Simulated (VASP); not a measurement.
# Band structure of SnO₂

Cassiterite (SnO₂), tetragonal, space group P4₂/mnm (No. 136); a = 4.738 Å and c = 3.187 Å. The bands below were computed with TB-mBJ and spin–orbit coupling in VASP (5 × 5 × 7 k-points). Zero is the top of the valence band.

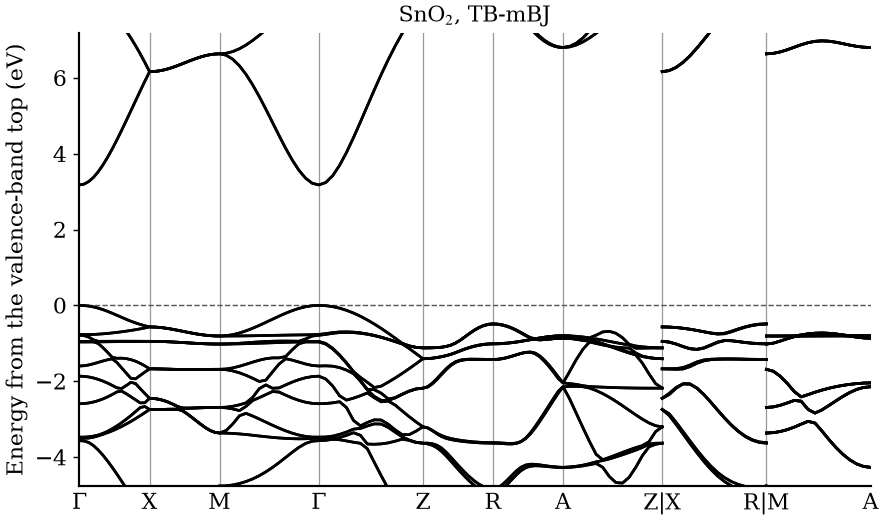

Both band edges lie at Γ on this path. The gap is 3.18 eV and direct on this path, to within 0.01 eV.

Run time: 3.5 min on 8 MPI ranks of AMD EPYC 9R45 (Zen 5), shared host (VASP, SCF and bands, TB-mBJ, spin-orbit, SnO2, 6 atoms, k-mesh 5×5×7, cutoff 520 eV).
